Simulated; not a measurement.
# PW (Pnma): converging λ and the resistivity

One setting at a time: how far do λ and ρ(300 K) of PW (Pnma) move? The first relaxation steps of the session are not shown, so no cell shown is the starting entry, unless a step says so.

Main program and level: unnamed code; DFT LDA, scalar-relativistic, plane waves, PAW; PAW set soft_1.

**1. The cell after earlier relaxation steps**

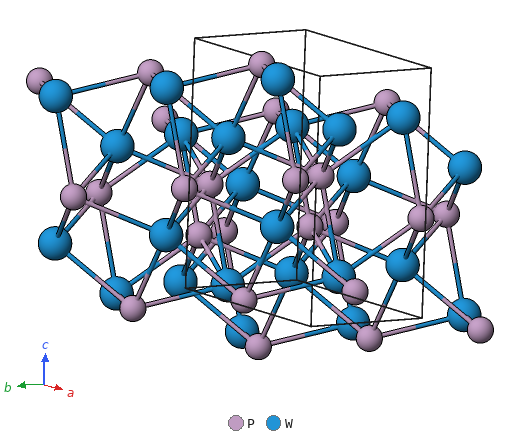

The starting structure, seen from a free direction (phosphorus pink, tungsten blue). 2×3×1 cells are drawn.

**2. Tight relaxation**

Residual forces and stress shift phonon frequencies, so the cell is relaxed again, with tight thresholds and the mesh and smearing of this input. Earlier relaxation steps are not shown.

Contents of input.yaml:

```yaml
crystal:
  lattice:
    - [5.664208684, 0.0, 0.0]
    - [0.0, 3.2119879513, 0.0]
    - [0.0, 0.0, 6.1868930363]
  atoms:
    - { symbol: P, position: [0.8177970899, 0.75, 0.5652864441] }
    - { symbol: P, position: [0.1822029101, 0.25, 0.4347135559] }
    - { symbol: P, position: [0.6822029101, 0.25, 0.0652864441] }
    - { symbol: P, position: [0.3177970899, 0.75, 0.9347135559] }
    - { symbol: W, position: [-0.0133873517, 0.75, 0.1881653383] }
    - { symbol: W, position: [0.0133873517, 0.25, 0.8118346617] }
    - { symbol: W, position: [0.5133873517, 0.25, 0.6881653383] }
    - { symbol: W, position: [0.4866126483, 0.75, 0.3118346617] }
kpoints:
  mp_grid: { grid: [6, 8, 5] }
hamiltonian:
  xc: lda
  pseudopotentials: { kind: paw, paw: { folder: soft_1 }, xc_functional: pbe }
scf:
  occupations: { method: methfessel_paxton, width: 0.2 }
output:
  forces: true
  stress: true
  eigenvalues: true
relax:
  adjacent_minimum: "off"
  f_tol: 0.001
  max_steps: 60
  cell: { stress_tol: 0.01 }
```

Run with:

```sh
dft run input.yaml --threads 8 --pin off --max-ram 20480MiB --backend cpu --events-out ev --progress --plain --runs-dir out
```

Numbers of over 12 decimals in the logs are rounded to 6 here.

The log of the run:

```text
[the first part of the log is left out]
  atom   2  P     -0.00027495     0.00000000     0.00014843
  atom   3  P     -0.00027495     0.00000000    -0.00014843
  atom   4  P      0.00027495     0.00000000     0.00014843
  atom   5  W      0.00002986     0.00000000     0.00028128
  atom   6  W     -0.00002986     0.00000000    -0.00028128
  atom   7  W     -0.00002986     0.00000000     0.00028128
  atom   8  W      0.00002986     0.00000000    -0.00028128
  max |Σ_I F_I| component: 2.82e-18 eV/Å
--- Stress (GPa, compression-positive) ---
        0.000006       0.000000       0.000000
        0.000000       0.000865       0.000000
        0.000000       0.000000      -0.001100
  P = ⅓ Tr σ = -0.0001 GPa (-0.001 kbar)
--- Band table (eV; the first three rows and the last of 60) ---
  k-point 0: bands = ["-55.7586", "-55.7323", "-55.7185", "-55.6923", "-20.3706", "-20.2998", "-20.2354", "-20.2287", "-20.0268", "-19.9727", "-19.9058", "-19.8576", "-19.8054", "-19.7983", "-19.7966", "-19.7609", "3.4510", "5.7626", "6.5987", "7.7293", "10.2134", "10.3095", "12.4872", "12.5138", "13.3984", "13.8289", "13.9911", "14.0446", "14.1848", "14.8250", "15.0353", "15.7821", "16.4605", "17.0452", "17.3217", "17.4657", "17.5019", "17.7182", "17.8930", "18.9625", "19.3509", "19.6092", "19.8316", "20.2228", "20.5993", "20.6424"]
  k-point 1: bands = ["-55.7570", "-55.7375", "-55.7133", "-55.6938", "-20.3630", "-20.3021", "-20.2369", "-20.2270", "-20.0224", "-19.9792", "-19.8961", "-19.8512", "-19.8170", "-19.8096", "-19.7884", "-19.7666", "3.6179", "5.4256", "6.7945", "7.6462", "9.7552", "11.3008", "11.7279", "12.7045", "13.2196", "13.9409", "14.1292", "14.2346", "14.3324", "14.7593", "15.1259", "15.9607", "16.4619", "16.5179", "16.6158", "17.0152", "17.4899", "17.8148", "18.2531", "18.5719", "19.0210", "19.9348", "20.5452", "20.5962", "20.7169", "20.8016"]
  k-point 2: bands = ["-55.7525", "-55.7456", "-55.7052", "-55.6984", "-20.3425", "-20.3175", "-20.2328", "-20.2267", "-20.0105", "-19.9943", "-19.8724", "-19.8440", "-19.8367", "-19.8211", "-19.7849", "-19.7777", "4.0872", "4.7557", "7.1199", "7.4237", "9.9450", "10.7053", "12.4383", "12.6976", "13.1768", "14.0938", "14.1884", "14.3058", "14.5006", "14.6478", "15.2563", "15.7569", "16.1943", "16.2431", "16.5470", "16.6456", "16.8049", "17.4150", "18.2251", "18.8149", "19.1316", "19.6499", "20.8432", "21.0821", "21.5473", "21.6357"]
  k-point 59: bands = ["-55.7179", "-55.7179", "-55.7179", "-55.7179", "-20.2615", "-20.2615", "-20.2615", "-20.2615", "-20.0726", "-20.0726", "-20.0726", "-20.0726", "-19.8475", "-19.8475", "-19.8475", "-19.8475", "6.7889", "6.7889", "6.7889", "6.7889", "10.8733", "10.8733", "10.8733", "10.8733", "13.5333", "13.5333", "13.5333", "13.5333", "14.2996", "14.2996", "14.2996", "14.2996", "16.2167", "16.2167", "16.2167", "16.2167", "18.8909", "18.8909", "18.8909", "18.8909", "20.6877", "20.6877", "20.6877", "20.6877", "21.5311", "21.5311"]
--- Relaxed structure (4 steps of the walk, 4 accepted, 1 SCFs on fresh bases) ---
  F+E_penalty+E_count = -43430.50114674 eV   max|allowed force component| = 2.813e-4 eV/Å   (the final SCF, on the basis selected at the relaxed cell)
  cell:  # Å, volume = 112.5432 Å³
    - [5.661195, 0.0, 0.0]
    - [0.0, 3.211775, 0.0]
    - [0.0, 0.0, 6.189648]
  atoms:
    - { symbol: P, position: [0.817853, 0.750000, 0.565160] }
    - { symbol: P, position: [0.182147, 0.25, 0.434840] }
    - { symbol: P, position: [0.682147, 0.25, 0.065160] }
    - { symbol: P, position: [0.317853, 0.750000, 0.934840] }
    - { symbol: W, position: [-0.013303, 0.750000, 0.188097] }
    - { symbol: W, position: [0.013303, 0.25, 0.811903] }
    - { symbol: W, position: [0.513303, 0.25, 0.688097] }
    - { symbol: W, position: [0.486697, 0.750000, 0.311903] }
```

Run time: 8.9 s. Hardware: 8 threads of Arm Neoverse V2, shared host; peak memory 0.68 GiB.

Little changed from the start: no atom moved by 0.005 Å and no cell edge by 0.1 %.

Numbers from this step:

```
pressure          : -7.61e-5 GPa
volume per atom   : 14.07 Å³/atom
metallic on mesh  : yes
gap on the k-mesh : 0 eV
```

The largest force is now 2.8e-4 eV/Å and the largest stress component 0.0011 GPa, small enough for phonons.

**3. Electron–phonon run: k mesh 6×10×5**

The k mesh carries the ground state and the response; it alone departs from the middle rung (q 2×2×1, k 4×8×4, scattering 8×12×8, Methfessel–Paxton 0.2 eV or Gaussian 0.15 eV for a magnet, default cutoff).

Contents of input.yaml:

```yaml
crystal:
  lattice:
    - [5.6611950191, 0.0, 0.0]
    - [0.0, 3.2117751036, 0.0]
    - [0.0, 0.0, 6.1896478092]
  atoms:
    - { symbol: P, position: [0.8178528666, 0.75, 0.5651602626] }
    - { symbol: P, position: [0.1821471334, 0.25, 0.4348397374] }
    - { symbol: P, position: [0.6821471334, 0.25, 0.0651602626] }
    - { symbol: P, position: [0.3178528666, 0.75, 0.9348397374] }
    - { symbol: W, position: [-0.0133031609, 0.75, 0.1880970021] }
    - { symbol: W, position: [0.0133031609, 0.25, 0.8119029979] }
    - { symbol: W, position: [0.5133031609, 0.25, 0.6880970021] }
    - { symbol: W, position: [0.4866968391, 0.75, 0.3119029979] }
kpoints:
  mp_grid: { grid: [6, 10, 5] }
hamiltonian:
  xc: lda
  pseudopotentials: { kind: paw, paw: { folder: soft_1 }, xc_functional: pbe }
scf:
  occupations: { method: methfessel_paxton, width: 0.2 }
output:
  eigenvalues: true
phonons:
  method: dfpt
  qmesh: [2, 2, 1]
  temperatures: { t_max: 1000, t_step: 50 }
  qpath:
    path:
      - [[0.0, 0.0, 0.0], [0.5, 0.0, 0.0], [0.5, 0.5, 0.0], [0.0, 0.5, 0.0], [0.0, 0.0, 0.0], [0.0, 0.0, 0.5], [0.5, 0.0, 0.5], [0.5, 0.5, 0.5], [0.0, 0.5, 0.5], [0.0, 0.0, 0.5]]
      - [[0.5, 0.0, 0.0], [0.5, 0.0, 0.5]]
      - [[0.0, 0.5, 0.0], [0.0, 0.5, 0.5]]
      - [[0.5, 0.5, 0.0], [0.5, 0.5, 0.5]]
    npoints: 10
  electrical_resistivity:
    mesh: [8, 12, 8]
    temperatures: [20.0, 50.0, 80.0, 100.0, 150.0, 200.0, 273.0, 300.0, 400.0, 500.0, 600.0, 800.0]
  superconductivity: { mesh: [8, 12, 8], eliashberg_equations: false }
```

The log of the run:

```text
[...]
Crystal: 8 atoms, lattice volume = 112.543 Å³
Basis set: ecut = 420 eV, 2209 PW (Γ), exchange–correlation on 80×48×96 points (8 copies of the dense FFT grid, shifted against one another)
Bands: 46, of which v1, the nominal top of the filled ones, is band 38 counted from 1 (37 counted from 0)
Symmetry: 8 space group operations
k-points: 72 of 300
[...]
SCF iter   1: F=—  HF=-43431.444739 eV  |F-HF|=—  |Δ(HF+E_count)|=         —  Δρ=4.90e-2  dr2=2.50e0  ethr=3.10e-3  ⟨swp⟩=6.0  Hψ=14064  notcnv=0
[...]
SCF iter  10: F=-43430.509429 eV  HF=-43430.509429 eV  |F-HF|=2.18e-11  |Δ(HF+E_count)|=  2.91e-11  S|Δr|=    0.00e0  Δρ=1.61e-8  dr2=2.82e-13  ethr=1.00e-12  ⟨swp⟩=11.3  Hψ=14973  notcnv=0
SCF 1 converged in 10 iterations: F = -43430.509429 eV  dr2 = 2.82e-13
[...]
phonons: the bands overlap, so this run is a metal and interpolates without the dipole-dipole term. If the crystal is really an insulator or semiconductor, its LO-TO splitting is missing
NSCF: frozen V_eff on 72 k-points
[...]
DFPT response loops at q = (0, 0, 0) (fractional): preconditioner auto → Kerker (q_TF=auto, 2.555 Å⁻¹) (partly filled bands, converged f_vac=0.000); β = 1.00, the filter's whole step (`scf.mixing.beta` (0.50) is not read by the response loops under this deck's `scf.mixing.preconditioner`; to damp them name `kerker` or `kerker_dos`, under which they read `scf.mixing.beta`, and type it under 1.00, their step now; both keys bind the ground state too); Broyden in place of MSR1
[...]
SCF iter   1: F=—  HF=-43431.444739 eV  |F-HF|=—  |Δ(HF+E_count)|=         —  Δρ=4.90e-2  dr2=2.50e0  ethr=3.10e-3  ⟨swp⟩=6.0  Hψ=14064  notcnv=0
[...]
SCF iter  10: F=-43430.509429 eV  HF=-43430.509429 eV  |F-HF|=2.91e-11  |Δ(HF+E_count)|=  2.91e-11  S|Δr|=    0.00e0  Δρ=1.56e-8  dr2=2.80e-13  ethr=1.00e-12  ⟨swp⟩=2.3  Hψ=6384  notcnv=0
SCF 2 converged in 10 iterations: F = -43430.509429 eV  dr2 = 2.80e-13
[...]
SCF converged after 10 iterations
Stability not checked: this state was not tested for a lower state beside it, because cold or Methfessel-Paxton smearing, or corrected tetrahedra, fill the levels in a way that the test cannot read (fill_not_monotonic; see scf.lower_state_search)
Free energy (F): -43430.509429 eV
[...]
Internal energy: -43430.512056 eV  (E = F + TS)
E sigma→0 (E₀):  -43430.510086 eV
Entropy (-TS):   0.002627 eV (0.328 meV/atom)
Fermi energy:    18.427459 eV
[...]
--- Band table (eV; the first three rows and the last of 72) ---
  k-point 0: bands = [... 34 lower, 17.3210, 17.4656, 17.5020, 17.7178, 17.8933, 18.9626, 19.3515, 19.6094, ... 4 higher]
  k-point 1: bands = [... 34 lower, 16.6157, 17.0149, 17.4893, 17.8144, 18.2529, 18.5722, 19.0214, 19.9349, ... 4 higher]
  k-point 2: bands = [... 34 lower, 16.5467, 16.6450, 16.8044, 17.4148, 18.2248, 18.8147, 19.1318, 19.6501, ... 4 higher]
  k-point 71: bands = [... 34 lower, 16.2164, 16.2164, 18.8904, 18.8904, 18.8904, 18.8904, 20.6881, 20.6881, ... 4 higher]
--- Phonons (Γ-DFPT): 6 representative perturbations + reference (Σ response iterations 28) ---
  ASR residual: 4.060e-6 → 0.000e0 eV/Å²; symmetrization residual: 1.855e-7 eV/Å²
  ASR residual per site (eV/Å²): 4.06e-6 4.06e-6 4.06e-6 4.06e-6 2.64e-6 2.64e-6 2.64e-6 2.64e-6
  Γ frequencies (cm⁻¹): 0.00 0.00 0.00 129.62 131.14 142.48 154.49 155.26 168.16 177.87 187.53 191.92 302.67 324.25 330.04 330.88 336.91 338.30 360.65 377.83 383.11 414.46 423.48 431.70
--- Phonons (arbitrary-q DFPT): 4 irreducible q on the 2×2×1 mesh ---
  q = [0.0000, 0.0000, 0.0000] (star 1, of the zone-centre solve; hermiticity 1.93e-8, symmetrization 2.07e-14): -0.00 -0.00 -0.00 129.62 131.14 142.48 154.49 155.26 168.16 177.87 187.53 191.92 302.67 324.25 330.04 330.88 336.91 338.30 360.65 377.83 383.11 414.46 423.48 431.70
  q = [0.0000, -0.5000, 0.0000] (star 1, 6 solved perturbations on 96 of 300 k-point pairs; hermiticity 1.35e-8, symmetrization 5.24e-14): 100.31 100.31 126.73 126.73 147.86 147.86 147.89 147.89 158.28 158.28 163.20 163.20 319.44 319.44 332.42 332.42 390.66 390.66 395.36 395.36 405.81 405.81 409.87 409.87
[...]
sum rule: each row above includes the acoustic sum rule's correction from the zone centre's row sums; it moved no ω² by more than (0.19 cm⁻¹)²
  mesh force constants: q→R imaginary residual 0.00e0; ASR residual 4.060e-6 → 0.000e0 eV/Å²; symmetrization residual 1.776e-15 eV/Å²
  interpolated dispersion: 124 rows × 24 modes
  density of states and harmonic sums: on the 12×20×10 q-mesh, interpolated from the force constants of a 2×2×1 supercell (no non-analytic term)
  largest difference from the sums on the solved wave vectors: F 1.48e-1 eV, S 2.12e-4 and C_V 6.45e-5 eV/K
  zero-point energy: 0.375482 eV/cell   skipped modes (ω ≤ 0): 3   left out of the sums: 5.21e-5 of the cell's modes: C_V's classical limit lies that fraction below 3 k_B per atom; for a crystal, a wire or a layer, F and S can be off by more, and a phonons.interpolated_qmesh denser along its periods is the remedy for the sampling
--- Electrical resistivity: potentials and phonons of a 2×2×1 supercell ---
  scattering by harmonic phonons alone, with no dipole-dipole term; scattering by other electrons, impurities, surfaces and spin disorder is left out, and so is spin–orbit coupling
  the resistivity is that of a variational response, whose dependence on the energy is improved iteratively
  at the Fermi level of each mesh (of a tensor a third of its trace):
           mesh   spin    states/(eV spin)  plasma energy (eV)         λ      λ_tr    ħω_log (meV)
         8×12×8                     1.4986              3.6653    0.3985    0.4058          20.354
          4×6×4                     1.6947              3.5405    0.4502    0.4554          20.524
  resistivity on the deck's mesh, µΩ·cm:
     T (K)       trace/3  mesh converged            xx            yy            zz    lowest order   relaxation time
     20.00     1.9115e-2              no     1.0837e-2     1.7367e-2     2.9139e-2       3.9616e-2         2.2358e-2
     50.00      1.3481e0              no     8.3469e-1      1.2927e0      1.9169e0        1.8401e0          1.3455e0
     80.00      4.8892e0              no      3.0169e0      4.6676e0      6.9832e0        5.5583e0          4.7688e0
    100.00      7.7156e0              no      4.7614e0      7.3336e0      1.1052e1        8.3885e0          7.5002e0
    150.00      1.5209e1              no      9.4521e0      1.4360e1      2.1816e1        1.5850e1          1.4790e1
    200.00      2.2776e1              no      1.4256e1      2.1454e1      3.2618e1        2.3384e1          2.2187e1
    273.00      3.3568e1              no      2.1180e1      3.1611e1      4.7914e1        3.4176e1          3.2754e1
    300.00      3.7480e1              no      2.3708e1      3.5305e1      5.3428e1        3.8102e1          3.6583e1
    400.00      5.1700e1              no      3.2973e1      4.8777e1      7.3350e1        5.2425e1          5.0500e1
    500.00      6.5681e1              no      4.2200e1      6.2081e1      9.2762e1        6.6575e1          6.4173e1
    600.00      7.9604e1              no      5.1499e1      7.5380e1      1.1193e2        8.0757e1          7.7788e1
    800.00      1.0768e2              no      7.0561e1      1.0237e2      1.5010e2        1.0972e2          1.0525e2
  mean free path at 20 K (of a tensor a third of its trace): 12476 nm by what each carries, 9953 by the Fermi surface alone
  Hall coefficient in a weak field at 20 K (a third of the trace): -1.862e-10 m³/C (how far it moves between the two finest meshes is not known); by each state's relaxation time: -2.660e-10 m³/C; by a constant relaxation time: -1.411e-10 m³/C
[...]
the resistivity times a path that all electrons share, by the Fermi surface of the deck's mesh alone (a third of the trace): 1.823e-15 Ω·m²
  not converged in the mesh (λ; λ_tr; the resistivity at 20 K by 34.16 %; the resistivity at 50 K by 36.78 %; the resistivity at 80 K by 39.53 %; the resistivity at 100 K by 40.21 %; the resistivity at 150 K by 40.53 %; the resistivity at 200 K by 39.85 %; the resistivity at 273 K by 38.21 %; the resistivity at 300 K by 37.57 %; the resistivity at 400 K by 35.41 %; the resistivity at 500 K by 33.70 %; the resistivity [...]
  vibrations of 4 cells: unjudged by the run; compare a larger repeat
  the changes of the potential over all sites missed a rigid shift's by 0.00 % (the site terms' by 0.06 %)
  between the force constants' wavevectors the phonons are obtained by Fourier interpolation alone: along a vector of fewer than three repeats the shortest translation of the supercell is 6.190 Å, and under 7.500 Å the phonon self-energy is left out by default: enlarge phonons.supercell (under dfpt, phonons.qmesh)
--- Superconductivity: potentials and phonons of a 2×2×1 supercell ---
  pairing by harmonic phonons, in the closed forms alone; spin fluctuations are left out, and so is spin–orbit coupling
           mesh         λ    ħω_log (meV)  μ* declared at (meV)
         8×12×8    0.3985          20.354               25.893
          4×6×4    0.4502          20.524               26.077
  λ by the species' shares of the modes' patterns: P 0.1036, W 0.2949
  transition temperature on the deck's mesh (K), isotropic and anisotropic, restricted to the Fermi surface (FSR) and over the full bandwidth (FBW), and the last with the density of states resolved in a narrower window:
        μ*   McMillan   Allen–Dynes      iso. FSR      iso. FBW    aniso. FSR    aniso. FBW  narrow window
      0.08      1.512         1.539             -             -             -             -              -
      0.10      0.970         0.986             -             -             -             -              -
      0.12      0.570         0.578             -             -             -             -              -
      0.13      0.419         0.424             -             -             -             -              -
      0.14      0.297         0.301             -             -             -             -              -
      0.16      0.132         0.133             -             -             -             -              -
      0.20      0.011         0.012             -             -             -             -              -
  not judged without the Eliashberg equations: between neighbouring meshes, the two finest first, λ moves by 12.99 %
  vibrations of 4 cells: unjudged by the run; compare a larger repeat
[...]
```

The job ended after 4.9 min (8 threads; peak memory 2.6 GiB; 37 min of CPU time).

The column dr2 measures how far the density is from self-consistency, as an energy; F and HF (Harris–Foulkes) agree once it is small.

Numbers from this step:

```
zero point energy                                            : 0.3755 eV/cell
share of modes beyond 3i cm⁻¹ on the dense interpolated mesh : 0
highest frequency                                            : 431.7 cm⁻¹
Debye temperature (second moment)                            : 519 K
resistivity at 300 K                                         : 37.48 μΩ cm, mean of the axes
electron-phonon coupling constant                            : 0.3985
density of states at the Fermi level                         : 1.499 states/eV a spin and cell
logarithmic mean frequency weighted by the coupling          : 20.35 meV
transport coupling constant λ_tr                             : 0.3971, 0.4117, 0.4086 (xx, yy, zz)
Drude plasma energy                                          : 4.325, 3.631, 2.901 eV (xx, yy, zz)
resistivity times mean free path                             : 12.28, 17.09, 25.32 × 10⁻¹⁶ Ω m² (xx, yy, zz)
second-moment phonon energy ħω₂                              : 25.89 meV
```

Solved on the 2×2×1 mesh alone; all other wavevectors are interpolated, and an axis with one point has no dispersion of its own. The phonon branches at the labelled points (cm⁻¹):

```csv
point,branch 1,branch 2,branch 3,branch 4,branch 21,branch 22,branch 23,branch 24
Γ,0,0,0,130,383,414,424,432
X,95,95,106,106,396,396,419,419
S,102,102,102,102,401,401,401,401
Y,100,100,127,127,406,406,410,410
Γ,0,0,0,130,383,414,424,432
Z,82,82,88,88,405,405,424,424
U,110,110,120,120,400,400,412,412
R,107,107,107,107,401,401,401,401
T,101,101,114,114,406,406,415,415
Z,82,82,88,88,405,405,424,424
jump to X,95,95,106,106,396,396,419,419
U,110,110,120,120,400,400,412,412
jump to Y,100,100,127,127,406,406,410,410
T,101,101,114,114,406,406,415,415
jump to S,102,102,102,102,401,401,401,401
R,107,107,107,107,401,401,401,401
```

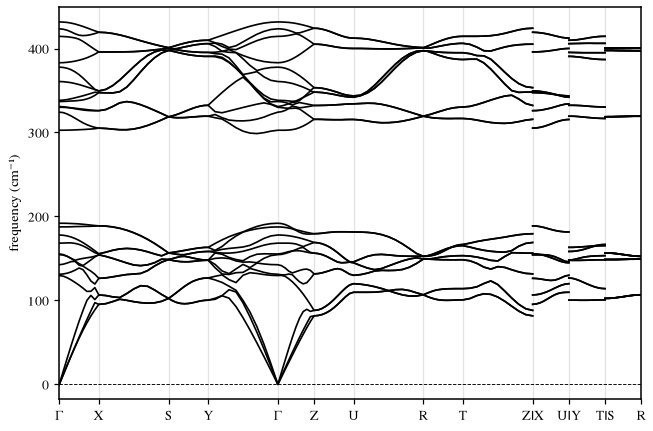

Phonon branches along the path.

The Eliashberg function α²F has structure finer than the step of the table below, so its rows give means over 2.5 meV, whole bins alone (the curve runs from 0.209 to 53.3 meV). Peaks (meV: height): α²F 12.75: 0.225, 14.01: 0.210, 19.44: 0.443, 22.37: 0.247, 39.10: 0.292, 40.77: 0.215, 49.13: 0.272; α²F tr 12.34: 0.238, 14.01: 0.242, 19.44: 0.438, 22.37: 0.248, 39.10: 0.278, 40.77: 0.198, 49.13: 0.284.

The Eliashberg function α²F by phonon energy; means over each step:

```csv
phonon energy (meV),α²F,α²F tr
2.5,1.4e-4,5.3e-5
5.0,0.00183,9.7e-4
7.5,0.00660,0.00518
10.0,0.0211,0.0198
12.5,0.148,0.160
15.0,0.169,0.186
17.5,0.239,0.253
20.0,0.296,0.293
22.5,0.152,0.152
25.0,0.00182,0.00145
27.5,0,0
30.0,0,0
32.5,0,0
35.0,0,0
37.5,0.0889,0.0990
40.0,0.197,0.177
42.5,0.0968,0.0928
45.0,0.0681,0.0651
47.5,0.102,0.0912
50.0,0.185,0.183
```

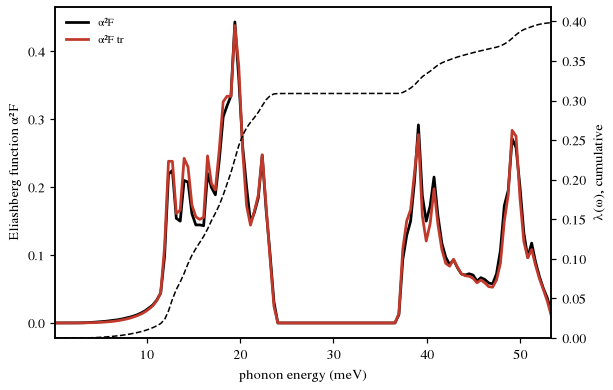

Eliashberg function α²F against phonon energy. The dashed line is the running λ.

(Continued in part 2 of 7.)

[Logs are printed without paths, hosts, clocks, repeated set-up lines and the standing remarks that a program may print on its own settings, such as how far it seeks lower states.]

[Hosts, paths, dates, database ids (printed as entryN), source tags and the programs' standing remarks are cut or masked in the printed files.]
